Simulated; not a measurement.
**CH₃Al (triplet): PBE, BLYP, r2SCAN, PBE0, B3LYP over vertical spin and charge gaps and displaced geometries, cc-pVDZ**

Aim: run CH₃Al (triplet) with these functionals over vertical spin and charge gaps and displaced geometries, and hold them against the top wave-function level at the same points.

The runs use an electronic-structure code, Gaussian basis; cc-pVDZ, all electrons in the functionals.

Plan: PBE, BLYP, r2SCAN, PBE0, B3LYP, at charge 0, triplet; charge 0, singlet; charge 0, quintet; charge 1, doublet; charge 1, quartet; displaced geometry v1; displaced geometry v2 (not every functional at every point).

29 further runs of the same task are left out: 6 for a known fault of the program, 7 that didn't finish, 16 set aside as unsound or not needed. Runs told in other sessions of the task aren't counted.

## Step 1: What is computed

The geometry is a PBE0/def2-TZVP stationary point (not a proven minimum).

5 atoms, charge 0, spin multiplicity 3.

Atoms are counted from 1 here; the program's logs count them from 0.

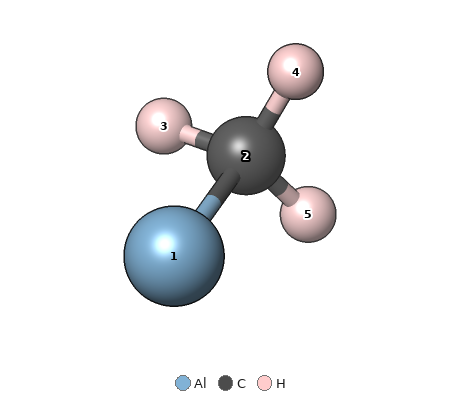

The structure; aluminium light blue, carbon dark grey, hydrogen pink; atoms are numbered from 1 in the order of the file.

No dispersion term is added. B3LYP takes the VWN-RPA correlation.

The geometry shown and the zero of energy belong to the point charge 0, triplet. The yardstick, UCCSDT(Q), and other wave-function levels (R restricted, U unrestricted, valence and pair active spaces) come from earlier runs.

## Step 2: PBE, charge 0, triplet

Contents of in.yaml:

```yaml
crystal:
  periodic: [false, false, false]
  atoms:
    - {symbol: Al, position_ang: [0.000864, 0.000000, 0.741532]}
    - {symbol: C, position_ang: [0.005120, 0.000000, -1.259674]}
    - {symbol: H, position_ang: [-1.050665, -0.000005, -1.547975]}
    - {symbol: H, position_ang: [0.483252, 0.899581, -1.645861]}
    - {symbol: H, position_ang: [0.483261, -0.899577, -1.645861]}
basis:
  gaussian: {orbitals: cc-pVDZ}
magnetization: {spin_polarized: true, initial_magnetization: 2}
hamiltonian: {xc: {name: PBE}}
output: {orbitals: {seedname: orbitals}}
```

Started as:

```
dft run in.yaml --threads 1 --pin off --events-out ev --progress --plain --max-ram 2393MiB
```

Output (excerpt; [...] marks lines left out):

```text
Functional definition: PBE
  name "PBE"
  cite "Perdew, Burke & Ernzerhof, Phys. Rev. Lett. 77, 3865 (1996) doi:10.1103/PhysRevLett.77.3865"
  parent pbe
[...]
607 factors; their error is unknown
[...]
mean field -7674.58814037 eV, -282.0359121360 hartree, gradient 6.2e-6 eV, S^2 2.001691; 4 other end points of the search recorded, 0 dependent functions left out
reference -7674.58817582 eV, -282.0359134387 hartree; 12, 10 occupied and 35, 37 virtual orbitals, 607 factors
Total energy: -7674.58817582 eV, -282.0359134387 hartree
```

Wall time 4.7 s (1 thread of Arm Neoverse V1, shared host).

From the report: ⟨S²⟩ of the determinant 2.002 (pure triplet: 2.00).

## Step 3: PBE, charge 0, singlet

in.yaml: that of step 2 with these lines changed.

```diff
@@ -10,3 +10,3 @@
   gaussian: {orbitals: cc-pVDZ}
-magnetization: {spin_polarized: true, initial_magnetization: 2}
+magnetization: {spin_polarized: true, initial_magnetization: 0}
 hamiltonian: {xc: {name: PBE}}
```

Launched as before.

Output (excerpt; [...] marks lines left out):

```text
Functional definition: PBE
  name "PBE"
  cite "Perdew, Burke & Ernzerhof, Phys. Rev. Lett. 77, 3865 (1996) doi:10.1103/PhysRevLett.77.3865"
  parent pbe
[...]
607 factors; their error is unknown
[...]
mean field -7676.39529310 eV, -282.1023237736 hartree, gradient 2.0e-5 eV, S^2 0.000000; 2 other end points of the search recorded, 0 dependent functions left out
reference -7676.39532199 eV, -282.1023248355 hartree; 11, 11 occupied and 36, 36 virtual orbitals, 607 factors
Total energy: -7676.39532199 eV, -282.1023248355 hartree
```

Wall time 1.4 s (1 thread of Arm Neoverse V1, shared host).

From the report: ⟨S²⟩ of the determinant 0.000 (pure singlet: 0.00).

From charge 0, triplet: -41.7 kcal/mol.

## Step 4: PBE, charge 0, quintet

in.yaml: that of step 3 with these lines changed.

```diff
@@ -10,3 +10,3 @@
   gaussian: {orbitals: cc-pVDZ}
-magnetization: {spin_polarized: true, initial_magnetization: 0}
+magnetization: {spin_polarized: true, initial_magnetization: 4}
 hamiltonian: {xc: {name: PBE}}
```

Launched as before.

Output (excerpt; [...] marks lines left out):

```text
Functional definition: PBE
  name "PBE"
  cite "Perdew, Burke & Ernzerhof, Phys. Rev. Lett. 77, 3865 (1996) doi:10.1103/PhysRevLett.77.3865"
  parent pbe
[...]
607 factors; their error is unknown
[...]
mean field -7669.12468593 eV, -281.8351338885 hartree, gradient 4.9e-5 eV, S^2 6.002090; 0 other end points of the search recorded, 0 dependent functions left out
reference -7669.12472315 eV, -281.8351352562 hartree; 13, 9 occupied and 34, 38 virtual orbitals, 607 factors
Total energy: -7669.12472315 eV, -281.8351352562 hartree
```

Run time: 1.2 s. Hardware: 1 thread of Arm Neoverse V1, shared host.

From the report: ⟨S²⟩ of the determinant 6.002 (pure quintet: 6.00).

From charge 0, triplet: +126.0 kcal/mol.

## Step 5: PBE, charge 1, doublet

in.yaml: that of step 4 with these lines changed.

```diff
@@ -10,3 +10,4 @@
   gaussian: {orbitals: cc-pVDZ}
-magnetization: {spin_polarized: true, initial_magnetization: 4}
+total_charge: 1
+magnetization: {spin_polarized: true, initial_magnetization: 1}
 hamiltonian: {xc: {name: PBE}}
```

Launched as before.

Output (excerpt; [...] marks lines left out):

```text
Functional definition: PBE
  name "PBE"
  cite "Perdew, Burke & Ernzerhof, Phys. Rev. Lett. 77, 3865 (1996) doi:10.1103/PhysRevLett.77.3865"
  parent pbe
[...]
607 factors; their error is unknown
[...]
mean field -7668.83785064 eV, -281.8245928861 hartree, gradient 4.4e-5 eV, S^2 0.754037; 0 other end points of the search recorded, 0 dependent functions left out
reference -7668.83788380 eV, -281.8245941046 hartree; 11, 10 occupied and 36, 37 virtual orbitals, 607 factors
Total energy: -7668.83788380 eV, -281.8245941046 hartree
```

Run time: 1.1 s. Hardware: 1 thread of Arm Neoverse V1, shared host.

From the report: ⟨S²⟩ of the determinant 0.754 (pure doublet: 0.75).

From charge 0, triplet: +132.6 kcal/mol.

## Step 6: PBE, charge 1, quartet

in.yaml: that of step 5 with these lines changed.

```diff
@@ -11,3 +11,3 @@
 total_charge: 1
-magnetization: {spin_polarized: true, initial_magnetization: 1}
+magnetization: {spin_polarized: true, initial_magnetization: 3}
 hamiltonian: {xc: {name: PBE}}
```

Launched as before.

Output (excerpt; [...] marks lines left out):

```text
Functional definition: PBE
  name "PBE"
  cite "Perdew, Burke & Ernzerhof, Phys. Rev. Lett. 77, 3865 (1996) doi:10.1103/PhysRevLett.77.3865"
  parent pbe
[...]
607 factors; their error is unknown
[...]
mean field -7663.07121724 eV, -281.6126730174 hartree, gradient 8.5e-6 eV, S^2 3.752452; 4 other end points of the search recorded, 0 dependent functions left out
reference -7663.07125293 eV, -281.6126743290 hartree; 12, 9 occupied and 35, 38 virtual orbitals, 607 factors
Total energy: -7663.07125293 eV, -281.6126743290 hartree
```

Wall time 4.8 s (1 thread of Arm Neoverse V1, shared host).

From the report: ⟨S²⟩ of the determinant 3.752 (pure quartet: 3.75).

From charge 0, triplet: +265.6 kcal/mol.

## Step 7: PBE, displaced geometry v1

Contents of in.yaml:

```yaml
crystal:
  periodic: [false, false, false]
  atoms:
    - {symbol: Al, position_ang: [0.003658, 0.004133, 0.748395]}
    - {symbol: C, position_ang: [0.007081, -0.012009, -1.263964]}
    - {symbol: H, position_ang: [-1.000740, 0.047296, -1.594878]}
    - {symbol: H, position_ang: [0.430400, 0.884069, -1.662961]}
    - {symbol: H, position_ang: [0.388025, -0.898910, -1.714451]}
basis:
  gaussian: {orbitals: cc-pVDZ}
magnetization: {spin_polarized: true, initial_magnetization: 2}
hamiltonian: {xc: {name: PBE}}
output: {orbitals: {seedname: orbitals}}
```

The command is unchanged.

Output (excerpt; [...] marks lines left out):

```text
Functional definition: PBE
  name "PBE"
  cite "Perdew, Burke & Ernzerhof, Phys. Rev. Lett. 77, 3865 (1996) doi:10.1103/PhysRevLett.77.3865"
  parent pbe
[...]
607 factors; their error is unknown
[...]
mean field -7674.45352047 eV, -282.0309649460 hartree, gradient 3.4e-6 eV, S^2 2.001619; 3 other end points of the search recorded, 0 dependent functions left out
reference -7674.45355576 eV, -282.0309662427 hartree; 12, 10 occupied and 35, 37 virtual orbitals, 607 factors
Total energy: -7674.45355576 eV, -282.0309662427 hartree
```

Wall time 4.1 s (1 thread of Arm Neoverse V1, shared host).

From the report: ⟨S²⟩ of the determinant 2.002 (pure triplet: 2.00).

From charge 0, triplet: +3.1 kcal/mol.

## Step 8: PBE, displaced geometry v2

Contents of in.yaml:

```yaml
crystal:
  periodic: [false, false, false]
  atoms:
    - {symbol: Al, position_ang: [0.052832, 0.002448, 0.739567]}
    - {symbol: C, position_ang: [-0.107787, 0.010822, -1.250045]}
    - {symbol: H, position_ang: [-1.086951, -0.021607, -1.546527]}
    - {symbol: H, position_ang: [0.530074, 0.822710, -1.626199]}
    - {symbol: H, position_ang: [0.427025, -0.995581, -1.729082]}
basis:
  gaussian: {orbitals: cc-pVDZ}
magnetization: {spin_polarized: true, initial_magnetization: 2}
hamiltonian: {xc: {name: PBE}}
output: {orbitals: {seedname: orbitals}}
```

The command is unchanged.

Output (excerpt; [...] marks lines left out):

```text
Functional definition: PBE
  name "PBE"
  cite "Perdew, Burke & Ernzerhof, Phys. Rev. Lett. 77, 3865 (1996) doi:10.1103/PhysRevLett.77.3865"
  parent pbe
[...]
607 factors; their error is unknown
[...]
mean field -7674.23391430 eV, -282.0228945681 hartree, gradient 9.1e-6 eV, S^2 2.001683; 3 other end points of the search recorded, 0 dependent functions left out
reference -7674.23394942 eV, -282.0228958585 hartree; 12, 10 occupied and 35, 37 virtual orbitals, 607 factors
Total energy: -7674.23394942 eV, -282.0228958585 hartree
```

Wall time 4.2 s (1 thread of Arm Neoverse V1, shared host).

From the report: ⟨S²⟩ of the determinant 2.002 (pure triplet: 2.00).

From charge 0, triplet: +8.2 kcal/mol.

## Step 9: BLYP, charge 0, triplet

Contents of in.yaml:

```yaml
crystal:
  periodic: [false, false, false]
  atoms:
    - {symbol: Al, position_ang: [0.000864, 0.000000, 0.741532]}
    - {symbol: C, position_ang: [0.005120, 0.000000, -1.259674]}
    - {symbol: H, position_ang: [-1.050665, -0.000005, -1.547975]}
    - {symbol: H, position_ang: [0.483252, 0.899581, -1.645861]}
    - {symbol: H, position_ang: [0.483261, -0.899577, -1.645861]}
basis:
  gaussian: {orbitals: cc-pVDZ}
magnetization: {spin_polarized: true, initial_magnetization: 2}
hamiltonian: {xc: {name: BLYP}}
```

Same command.

Output (excerpt; [...] marks lines left out):

```text
Functional definition: BLYP
  name "BLYP"
  cite "Becke, Phys. Rev. A 38, 3098 (1988) doi:10.1103/PhysRevA.38.3098"
  cite "Lee, Yang & Parr, Phys. Rev. B 37, 785 (1988) doi:10.1103/PhysRevB.37.785"
[...]
607 factors; their error is unknown
[...]
mean field -7679.16637811 eV, -282.2041592697 hartree, gradient 6.0e-6 eV, S^2 2.001897; 4 other end points of the search recorded, 0 dependent functions left out
reference -7679.16664284 eV, -282.2041689984 hartree; 12, 10 occupied and 35, 37 virtual orbitals, 607 factors
Total energy: -7679.16664284 eV, -282.2041689984 hartree
```

Wall time 4.6 s (1 thread of Arm Neoverse V1, shared host).

From the report: ⟨S²⟩ of the determinant 2.002 (pure triplet: 2.00).

## Step 10: BLYP, displaced geometry v1

Contents of in.yaml:

```yaml
crystal:
  periodic: [false, false, false]
  atoms:
    - {symbol: Al, position_ang: [0.003658, 0.004133, 0.748395]}
    - {symbol: C, position_ang: [0.007081, -0.012009, -1.263964]}
    - {symbol: H, position_ang: [-1.000740, 0.047296, -1.594878]}
    - {symbol: H, position_ang: [0.430400, 0.884069, -1.662961]}
    - {symbol: H, position_ang: [0.388025, -0.898910, -1.714451]}
basis:
  gaussian: {orbitals: cc-pVDZ}
magnetization: {spin_polarized: true, initial_magnetization: 2}
hamiltonian: {xc: {name: BLYP}}
```

Same command.

Output (excerpt; [...] marks lines left out):

```text
Functional definition: BLYP
  name "BLYP"
  cite "Becke, Phys. Rev. A 38, 3098 (1988) doi:10.1103/PhysRevA.38.3098"
  cite "Lee, Yang & Parr, Phys. Rev. B 37, 785 (1988) doi:10.1103/PhysRevB.37.785"
[...]
607 factors; their error is unknown
[...]
mean field -7679.03115805 eV, -282.1991900241 hartree, gradient 6.9e-6 eV, S^2 2.001831; 3 other end points of the search recorded, 0 dependent functions left out
reference -7679.03142160 eV, -282.1991997095 hartree; 12, 10 occupied and 35, 37 virtual orbitals, 607 factors
Total energy: -7679.03142160 eV, -282.1991997095 hartree
```

Wall time 4.2 s (1 thread of Arm Neoverse V1, shared host).

From the report: ⟨S²⟩ of the determinant 2.002 (pure triplet: 2.00).

From charge 0, triplet: +3.1 kcal/mol.

## Step 11: r2SCAN, charge 0, triplet

Contents of in.yaml:

```yaml
crystal:
  periodic: [false, false, false]
  atoms:
    - {symbol: Al, position_ang: [0.000864, 0.000000, 0.741532]}
    - {symbol: C, position_ang: [0.005120, 0.000000, -1.259674]}
    - {symbol: H, position_ang: [-1.050665, -0.000005, -1.547975]}
    - {symbol: H, position_ang: [0.483252, 0.899581, -1.645861]}
    - {symbol: H, position_ang: [0.483261, -0.899577, -1.645861]}
basis:
  gaussian: {orbitals: cc-pVDZ}
magnetization: {spin_polarized: true, initial_magnetization: 2}
hamiltonian: {xc: {name: r2SCAN}}
output: {forces: true}
```

Launched as before.

Output:

```text
Functional definition: r2SCAN
  name "r2SCAN"
  cite "Furness, Kaplan, Ning, Perdew & Sun, J. Phys. Chem. Lett. 11, 8208 (2020) doi:10.1021/acs.jpclett.0c02405"
  cite "Furness, Kaplan, Ning, Perdew & Sun, J. Phys. Chem. Lett. 11, 9248 (2020) doi:10.1021/acs.jpclett.0c03077"
  parent r2scan
  parameter k0 = 0.174
  parameter k1 = 0.065
  parameter a1 = 4.9479
  exchange = r2scan_x(k0 = k0, k1 = k1, a1 = a1)
  correlation = r2scan_c
607 factors; their error is unknown
mean field evaluation 1: about -7671.4570 eV, gradient 3.6e1 eV
mean field evaluation 2: about -7648.1082 eV, gradient 5.7e1 eV
mean field evaluation 4: about -7678.5135 eV, gradient 1.9e0 eV
mean field evaluation 8: about -7678.5600 eV, gradient 5.6e-2 eV
mean field evaluation 16: about -7678.5337 eV, gradient 6.7e-5 eV
mean field evaluation 32: about -7678.5036 eV, gradient 6.5e-2 eV
mean field -7678.53365449 eV, -282.1809071056 hartree, gradient 1.6e-8 eV, S^2 2.004051; 4 other end points of the search recorded, 0 dependent functions left out
the calculation of the forces begins
reference -7678.53366723 eV, -282.1809075735 hartree; 12, 10 occupied and 35, 37 virtual orbitals, 607 factors
Total energy: -7678.53366723 eV, -282.1809075735 hartree
Atom 0 at     0.000864     0.000000     0.741532 Å, force    -0.010160    -0.000000     0.236354 eV/Å
Atom 1 at     0.005120     0.000000    -1.259674 Å, force     0.049950     0.000000     0.160642 eV/Å
Atom 2 at    -1.050665    -0.000005    -1.547975 Å, force    -0.308423    -0.000001    -0.101484 eV/Å
Atom 3 at     0.483252     0.899581    -1.645861 Å, force     0.134315     0.282601    -0.147756 eV/Å
Atom 4 at     0.483261    -0.899577    -1.645861 Å, force     0.134318    -0.282600    -0.147756 eV/Å
Dipole moment:     0.001114    -0.000000    -0.136904 e Å
```

It took 17 s on 1 thread of Arm Neoverse V1, shared host.

From the report: ⟨S²⟩ of the determinant 2.004 (pure triplet: 2.00).

## Step 12: r2SCAN, charge 0, singlet

in.yaml: that of step 11 with these lines changed.

```diff
@@ -10,3 +10,3 @@
   gaussian: {orbitals: cc-pVDZ}
-magnetization: {spin_polarized: true, initial_magnetization: 2}
+magnetization: {spin_polarized: true, initial_magnetization: 0}
 hamiltonian: {xc: {name: r2SCAN}}
```

The command is unchanged.

Output (excerpt; [...] marks lines left out):

```text
Functional definition: r2SCAN
  name "r2SCAN"
  cite "Furness, Kaplan, Ning, Perdew & Sun, J. Phys. Chem. Lett. 11, 8208 (2020) doi:10.1021/acs.jpclett.0c02405"
  cite "Furness, Kaplan, Ning, Perdew & Sun, J. Phys. Chem. Lett. 11, 9248 (2020) doi:10.1021/acs.jpclett.0c03077"
  parent r2scan
[...]
607 factors; their error is unknown
[...]
Atom 1 at     0.005120     0.000000    -1.259674 Å, force    -0.139806    -0.000001     1.005748 eV/Å
Atom 2 at    -1.050665    -0.000005    -1.547975 Å, force    -0.372240    -0.000002    -0.360540 eV/Å
Atom 3 at     0.483252     0.899581    -1.645861 Å, force     0.235553     0.331952    -0.389824 eV/Å
Atom 4 at     0.483261    -0.899577    -1.645861 Å, force     0.235556    -0.331950    -0.389823 eV/Å
Dipole moment:     0.006004     0.000000    -0.197694 e Å
```

Wall time 4.2 s (1 thread of Arm Neoverse V1, shared host).

From the report: ⟨S²⟩ of the determinant 0.000 (pure singlet: 0.00).

From charge 0, triplet: -37.9 kcal/mol.

## Step 13: r2SCAN, charge 0, quintet

in.yaml: that of step 12 with these lines changed.

```diff
@@ -10,3 +10,3 @@
   gaussian: {orbitals: cc-pVDZ}
-magnetization: {spin_polarized: true, initial_magnetization: 0}
+magnetization: {spin_polarized: true, initial_magnetization: 4}
 hamiltonian: {xc: {name: r2SCAN}}
```

Launched as before.

Output:

```text
Functional definition: r2SCAN
  name "r2SCAN"
  cite "Furness, Kaplan, Ning, Perdew & Sun, J. Phys. Chem. Lett. 11, 8208 (2020) doi:10.1021/acs.jpclett.0c02405"
  cite "Furness, Kaplan, Ning, Perdew & Sun, J. Phys. Chem. Lett. 11, 9248 (2020) doi:10.1021/acs.jpclett.0c03077"
  parent r2scan
  parameter k0 = 0.174
  parameter k1 = 0.065
  parameter a1 = 4.9479
  exchange = r2scan_x(k0 = k0, k1 = k1, a1 = a1)
  correlation = r2scan_c
607 factors; their error is unknown
mean field evaluation 1: about -7671.3320 eV, gradient 2.0e1 eV
mean field evaluation 2: about -7670.6670 eV, gradient 2.2e1 eV
mean field evaluation 4: about -7673.4951 eV, gradient 4.3e-1 eV
mean field evaluation 8: about -7673.4733 eV, gradient 2.4e-3 eV
mean field -7673.47331109 eV, -281.9949429156 hartree, gradient 6.2e-5 eV, S^2 6.003985; 0 other end points of the search recorded, 0 dependent functions left out
the calculation of the forces begins
reference -7673.47332373 eV, -281.9949433799 hartree; 13, 9 occupied and 34, 38 virtual orbitals, 607 factors
Total energy: -7673.47332373 eV, -281.9949433799 hartree
Atom 0 at     0.000864     0.000000     0.741532 Å, force    -0.030721     0.000000     3.371313 eV/Å
Atom 1 at     0.005120     0.000000    -1.259674 Å, force    -0.370928    -0.000002    -5.328637 eV/Å
Atom 2 at    -1.050665    -0.000005    -1.547975 Å, force    -0.604347    -0.000003     0.780530 eV/Å
Atom 3 at     0.483252     0.899581    -1.645861 Å, force     0.502996     0.569485     0.588397 eV/Å
Atom 4 at     0.483261    -0.899577    -1.645861 Å, force     0.503001    -0.569480     0.588397 eV/Å
Dipole moment:    -0.018672    -0.000000    -0.891921 e Å
```

Run time: 3.2 s. Hardware: 1 thread of Arm Neoverse V1, shared host.

From the report: ⟨S²⟩ of the determinant 6.004 (pure quintet: 6.00).

From charge 0, triplet: +116.7 kcal/mol.

## Step 14: r2SCAN, charge 1, doublet

in.yaml: that of step 13 with these lines changed.

```diff
@@ -10,4 +10,4 @@
   gaussian: {orbitals: cc-pVDZ}
-magnetization: {spin_polarized: true, initial_magnetization: 4}
+total_charge: 1
+magnetization: {spin_polarized: true, initial_magnetization: 1}
 hamiltonian: {xc: {name: r2SCAN}}
-output: {forces: true}
```

The command is unchanged.

Output (excerpt; [...] marks lines left out):

```text
Functional definition: r2SCAN
  name "r2SCAN"
  cite "Furness, Kaplan, Ning, Perdew & Sun, J. Phys. Chem. Lett. 11, 8208 (2020) doi:10.1021/acs.jpclett.0c02405"
  cite "Furness, Kaplan, Ning, Perdew & Sun, J. Phys. Chem. Lett. 11, 9248 (2020) doi:10.1021/acs.jpclett.0c03077"
  parent r2scan
[...]
607 factors; their error is unknown
[...]
mean field -7672.68520918 eV, -281.9659807044 hartree, gradient 3.0e-5 eV, S^2 0.760538; 0 other end points of the search recorded, 0 dependent functions left out
reference -7672.68522135 eV, -281.9659811519 hartree; 11, 10 occupied and 36, 37 virtual orbitals, 607 factors
Total energy: -7672.68522135 eV, -281.9659811519 hartree
```

Wall time 3 s (1 thread of Arm Neoverse V1, shared host).

From the report: ⟨S²⟩ of the determinant 0.761 (pure doublet: 0.75).

From charge 0, triplet: +134.9 kcal/mol.

## Step 15: r2SCAN, charge 1, quartet

in.yaml: that of step 14 with these lines changed.

```diff
@@ -11,3 +11,3 @@
 total_charge: 1
-magnetization: {spin_polarized: true, initial_magnetization: 1}
+magnetization: {spin_polarized: true, initial_magnetization: 3}
 hamiltonian: {xc: {name: r2SCAN}}
```

Launched as before.

Output (excerpt; [...] marks lines left out):

```text
Functional definition: r2SCAN
  name "r2SCAN"
  cite "Furness, Kaplan, Ning, Perdew & Sun, J. Phys. Chem. Lett. 11, 8208 (2020) doi:10.1021/acs.jpclett.0c02405"
  cite "Furness, Kaplan, Ning, Perdew & Sun, J. Phys. Chem. Lett. 11, 9248 (2020) doi:10.1021/acs.jpclett.0c03077"
  parent r2scan
[...]
607 factors; their error is unknown
[...]
mean field -7667.31754368 eV, -281.7687226358 hartree, gradient 7.0e-6 eV, S^2 3.754546; 4 other end points of the search recorded, 0 dependent functions left out
reference -7667.31755702 eV, -281.7687231259 hartree; 12, 9 occupied and 35, 38 virtual orbitals, 607 factors
Total energy: -7667.31755702 eV, -281.7687231259 hartree
```

Run time: 12 s. Hardware: 1 thread of Arm Neoverse V1, shared host.

From the report: ⟨S²⟩ of the determinant 3.755 (pure quartet: 3.75).

From charge 0, triplet: +258.6 kcal/mol.

(Part 1 of 3 ends here.)
